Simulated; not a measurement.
# Collinear magnetic orders of CrSe2, part 2 of 2

Aim: find out whether CrSe2 carries moments, and which collinear order costs least.

Plane-wave spin-polarised DFT; first run at PBE with U = 3.5 eV on Cr d; each input names its own settings.

So far, largest site moment (μB): step 2 (start 1: ferro +) 2.97; step 3 (run 2 (antiferro q=(0,0,1/2) +−)) 3.00.

## Step 4: Start 3: antiferro q=(0,1/2,0) +− (continued)

Level of this step: PBE with U = 3.5 eV on Cr d; plane-wave spin-polarised DFT, collinear, PAW, self-consistent single point; PAW set soft_1.

Site moment by atom:

| atom | site moment (μB) |
| --- | --- |
| Cr1 | 2.90 |
| Cr2 | -2.90 |
| Se3 | -0.06 |
| Se4 | 0.06 |
| Se5 | 0.06 |
| Se6 | -0.06 |

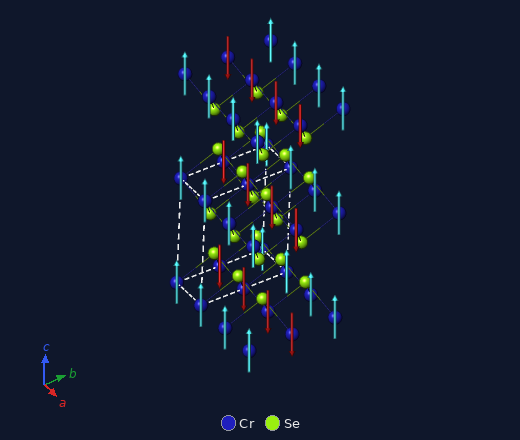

Site moment as arrows, the longest 2.90 μB. Up and down stand for the sign. Arrows give size and sign along the axis of quantisation, drawn up and down the page. The two directions have two colours. Bonds to atoms that aren't drawn are left out. 3×1×2 cells are drawn. Some periodic images of atoms are drawn too.

The run ends antiferromagnetic, with moments up to 2.90 μB, 30.2 meV an atom above the first run in free energy.

## Step 5: Start 4: ferro +

The density is converged from the given moments; the state reached depends on that start.

An open shell under U can end in several orbital states, so this order is run again from the occupation matrices of the lowest run so far.

Contents of input.yaml:

```yaml
crystal:
  lattice:
    - [3.5280658036, 0.0, 0.0]
    - [-1.7640329018, 3.0553946121, 0.0]
    - [0.0, 0.0, 5.7730268628]
  atoms:
    - { symbol: Cr, position: [0.0, 0.0, 0.0], spin: 3.0 }
    - { symbol: Se, position: [0.66666667, 0.33333333, 0.75285101] }
    - { symbol: Se, position: [0.33333333, 0.66666667, 0.24714899] }
magnetization:
  spin_polarized: true
kpoints:
  mp_grid: { grid: [8, 8, 4] }
hamiltonian:
  xc: pbe
  hubbard:
    occupation_matrices:
      a0_more:
        matrix:
          - [0.9695, 0.0, 0.0, 0.0, 0.0]
          - [0.0, 0.7216, 0.0, 0.0, -0.1637]
          - [0.0, 0.0, 0.7216, -0.1637, 0.0]
          - [0.0, 0.0, -0.1637, 0.8549, 0.0]
          - [0.0, -0.1637, 0.0, 0.0, 0.8549]
      a0_less:
        matrix:
          - [0.0641, 0.0, 0.0, 0.0, 0.0]
          - [0.0, 0.2091, 0.0, 0.0, 0.0984]
          - [0.0, 0.0, 0.2091, 0.0984, 0.0]
          - [0.0, 0.0, 0.0984, 0.1373, 0.0]
          - [0.0, 0.0984, 0.0, 0.0, 0.1373]
    sites:
      - { site: 0, l: d, u_eff: 3.5, starting_ns: [{ spin: up, occupation_matrix: a0_more }, { spin: down, occupation_matrix: a0_less }] }
    projectors: ortho-atomic
  pseudopotentials: { kind: paw, paw: { folder: soft_1 } }
scf:
  occupations: { method: fermi_dirac, width: 0.05 }
  lower_state_search: "off"
checkpoint:
  write: ground.run
  compress: false
  write_wavefunctions: false
  write_every: 100000
```

Launch:

```console
$ dft run input.yaml --threads 4 --pin off --max-ram 8192MiB --backend cpu --events-out ev --progress --plain --runs-dir out
```

Numbers of over 12 decimals in the logs are rounded to 6 here.

The program printed:

```text
[...]
Crystal: 3 atoms, lattice volume = 62.231 Å³
Basis set: ecut = 420 eV, 1213 PW (Γ)
Bands: 30, of which v1, the nominal top of the filled ones, is band 23 counted from 1 (22 counted from 0)
Symmetry: 12 space group operations
[...]
k-points: 35 of 256
[...]
Starting moments: Σ|m| = 3 μB on 1 of 3 sites
[...]
Free energy (F): -14314.908249 eV
[...]
Internal energy: -14314.899388 eV  (E = F + TS)
E sigma→0 (E₀):  -14314.903819 eV
Entropy (-TS):   -0.008861 eV (-2.954 meV/atom)
Fermi energy:    9.024745 eV
[...]
--- Specified on-site occupations, and those of the state reported ---
  electrons in the specified blocks: 4.8794 specified, 4.8834 found
[...]
Occupation matrices written to <dir>
[key lines of the parts left out:]
SCF converged after 14 iterations
Magnetization: 2.5623 μB (24.2811 up, 21.7189 down)
```

It took 0.91 s on 4 threads of AMD EPYC 9R45, shared host; peak memory 0.47 GiB; 3.1 s of CPU time.

The run ends ferromagnetic, with moments up to 2.97 μB.

It ends on the same state as the earlier run of this order.

## Step 6: The states side by side

Lowest of the starts tried; no proof of the ground state. Ranking, by row:

```csv
typed order,final state,order kept,energy over the lowest (meV an atom),energy (meV a magnetic atom),largest moment (μB),net moment (μB a cell),atoms
"antiferro q=(0,0,1/2) +-",antiferromagnetic,yes,0,0,3.004,0,6
ferro +,ferromagnetic,yes,0.101,0.302,2.965,2.562,3
"antiferro q=(0,1/2,0) +-",antiferromagnetic,yes,30.31,90.92,2.895,0,6
```

## Step 7: Against a Heisenberg model

Couplings from a run on the lowest state (constrained moments), the nearest shells, then any above a tenth of the largest J:

```
 pair  distance (Å)  mean J (meV)  range within the shell (meV)
Cr–Cr          3.53          9.18                             0
Cr–Cr          5.77          2.36                             0
Cr–Cr          6.11          2.15                             0
Cr–Cr          6.77         0.597                             0
Cr–Cr          7.06         0.513                             0
Cr–Cr          8.41        -0.455                          0.45
Cr–Cr          9.12       -0.0356                             0
Cr–Cr          9.33        -0.304                             0
```

With E = −Σ J e·e over ordered pairs, summed pair by pair out to 10.98 Å, the orders cost (meV a magnetic atom):

```csv
typed order,self-consistent,from the couplings
"antiferro q=(0,0,1/2) +-",0.0,0.0
ferro +,0.3,-10.5
"antiferro q=(0,1/2,0) +-",90.9,77.2
```

## Step 8: Outcome

| Property | Result |
| --- | --- |
| lowest state found | antiferromagnetic (typed antiferro q=(0,0,1/2) +−) |
| largest site moment in that state | 3.00 μB |
| net moment a cell in that state | 0 μB |
| next state | ferromagnetic, 0.302 meV a magnetic atom higher |

Of the runs that finished, the antiferromagnetic state from the start «antiferro q=(0,0,1/2) +−» lies lowest, with moments up to 3.00 μB, 0.30 meV a magnetic atom below the next, a ferromagnetic state. The two lowest states lie so close that the mesh, the functional or spin–orbit coupling could swap them. The moments on Cr change by no more than 4 % between the orders, so they keep their size. A coupling run on the lowest state with moments reads a negative rotation (-8.4 meV a cell at q = (0.00, 0.00, 0.00) of its cell, a point of a coarse mesh), so another order, collinear or not, may lie lower; for orders in the ranking the self-consistent energies outweigh this reading. The couplings rank the orders otherwise than the self-consistent runs; why was not tested. These are free energies at a smearing of 0.05 eV; extrapolated to zero width the step to the next state is 0.193 meV a magnetic atom.

Caveats: Only free energies at a smearing of 0.05 eV are compared; with states at the Fermi level the differences shift at zero width. Only 3 distinct collinear end states were compared; further patterns, canted and longer-period orders are not in the ranking. The cell is a computed entry of a database, at its computed volume; whether it is the phase that this substance takes at low temperature was not checked, so the results belong to this structure alone. The program's own search for lower states was off in the run that this rests on. This state has no gap, for one spin at least. Whether the real crystal is a metal was not checked: correlation or a distortion that this level or cell lacks can open a gap in such compounds, and a U can create order in a metal.

[Logs and program files are shortened in this print: banners, set-up blocks, solver, clock and traceback lines can be left out without a mark of their own.]

[Logs are printed without paths, hosts, clocks, repeated set-up lines and the standing remarks that a program may print on its own settings, such as how far it seeks lower states.]

[Hosts, paths, dates, database ids (printed as entryN), source tags and the programs' standing remarks are cut or masked in the printed files.]

[Where a cell is said to come from a database of computed structures, the database is the Materials Project.]
